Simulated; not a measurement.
# Ba₂NH: ε₂ with and without spin–orbit coupling

Ba₂NH (space group R3̄m, No. 166), with a = 4.026 Å and c = 20.493 Å. Both runs use PBE on 8 × 8 × 8 k-points, from independent transitions between the bands; one adds spin–orbit coupling. The plot shows ε₂ for a field along the optic axis.

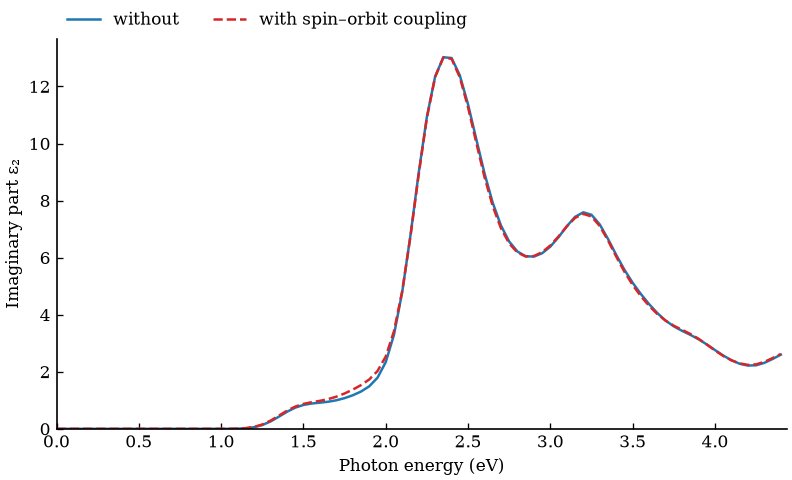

| run | smallest vertical gap (eV) | ε∞, field along the optic axis |
| --- | --- | --- |
| without | 1.38 | 7.25 |
| with spin–orbit coupling | 1.37 | 7.27 |

The smallest vertical gap changes by less than 0.02 eV. In the range drawn the two curves lie at most 2 % of the tallest peak apart. Small bumps can be left over from the k-mesh. Excitons are missing, so measured absorption is stronger near its onset. Local fields are left out. PBE as a rule gives too small a gap.

Unless a measurement is named, the values are calculated.

Measured cost of the runs behind these results (SCF and optical response, Ba2HN, 4 atoms, k-mesh 7×7×7, cutoff 420 eV, dense mesh 8×8×8), all on 4 threads of Intel Xeon Platinum 8488C (Sapphire Rapids), shared host:

| level | wall time |
| --- | --- |
| PBE | 29 s |
| PBE, spin-orbit | 3.6 min |
